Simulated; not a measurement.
# Capture of an electron: V_Cl in AlClO

A Cl vacancy (V_Cl) in AlClO (Pmmn), in a supercell of 144 atoms. It takes up an electron and goes from charge +1 to 0, without light: the energy goes into the lattice (PBEsol curves).

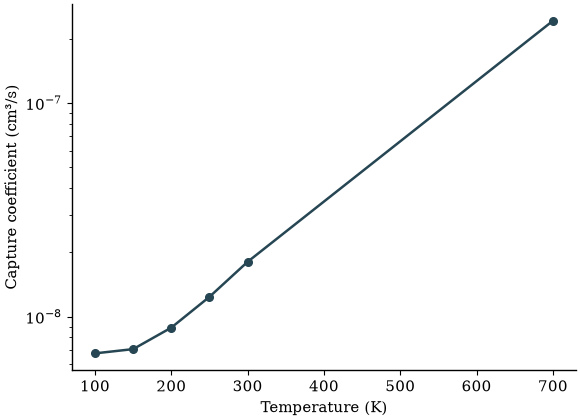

At 300 K the coefficient is 1.8 × 10⁻⁸ cm³/s. With 1 × 10¹⁶ such defects per cm³ a free electron would last about 5.5 × 10⁻⁹ s if nothing else caught it; capture with light isn't counted. From 100 to 700 K it changes by a factor of 36, upwards, as is usual for capture by vibrations. The rate allows for one effective coordinate of the defect and for a long-range polar vibration of the host, which can carry much of it. In PBEsol each capture sets 2.10 eV free, which goes into vibrations; as the gap is too small there, the true figure may well be larger. Such rates depend exponentially on the curves, so errors of a power of ten or more are common, and a semilocal functional misplaces the level. The host's structure is taken as given; whether AlClO has it at room conditions isn't tested.

Unless a measurement is named, the values are calculated.

Wall times in the study that this comes from, which may hold more runs than are used here, all on 4 threads of Intel Xeon 6975P-C (Granite Rapids), shared host:

| run | level | formula | atoms | charge | k-mesh | cutoff | runs | wall time |
| --- | --- | --- | --- | --- | --- | --- | --- | --- |
| relaxation of atoms | PBEsol | Al48Cl47O48 | 143 | +1 | 1×1×1 | 420 eV | 1 | 1.9 min |
| relaxation of atoms | PBEsol, spin-polarised | Al48Cl47O48 | 143 | 0 | 1×1×1 | 420 eV | 1 | 3 min |
| relaxation of atoms | PBEsol | AlClO | 12 | 0 | 2×3×2 | 420 eV | 1 | 1.3 s |
| SCF, from a saved state | PBEsol | Al48Cl47O48 | 143 | +1 | 1×1×1 | 420 eV | 9 | 11 to 33 s each |
| SCF, from a saved state | PBEsol, spin-polarised | Al48Cl47O48 | 143 | 0 | 1×1×1 | 420 eV | 9 | 22 to 71 s each |
| SCF and fields at the nuclei, from a saved state | PBEsol, spin-polarised | Al48Cl47O48 | 143 | 0 | 1×1×1 | 420 eV | 1 | 37 s |
| SCF | PBEsol | AlClO | 12 | 0 | 2×3×2 | 420 eV | 1 | 0.89 s |
| SCF and bands | PBEsol | AlClO | 6 | 0 | 9×8×4 | 420 eV | 2 | 3.7 to 3.8 s each |
| SCF | PBEsol, spin-polarised | Al48Cl47O48 | 143 | 0 | 1×1×1 | 820 eV | 1 | 4 min |
| SCF, from a saved state | PBEsol, spin-polarised | Al48Cl47O48 | 143 | 0 | 1×1×1 | 820 eV | 4 | 3.5 to 3.8 min each |
| SCF and states at listed k-points, from a saved state | PBEsol | AlClO | 6 | 0 | 9×8×4 | 420 eV | 1 | 0.84 s |
| capture-carriers (post-processing) | PBEsol | Al48Cl47O48 | 143 | 0 | – | – | 1 | 0.45 s |

Each time is that of one step. Some steps read the files of earlier runs, which need not all be listed here.
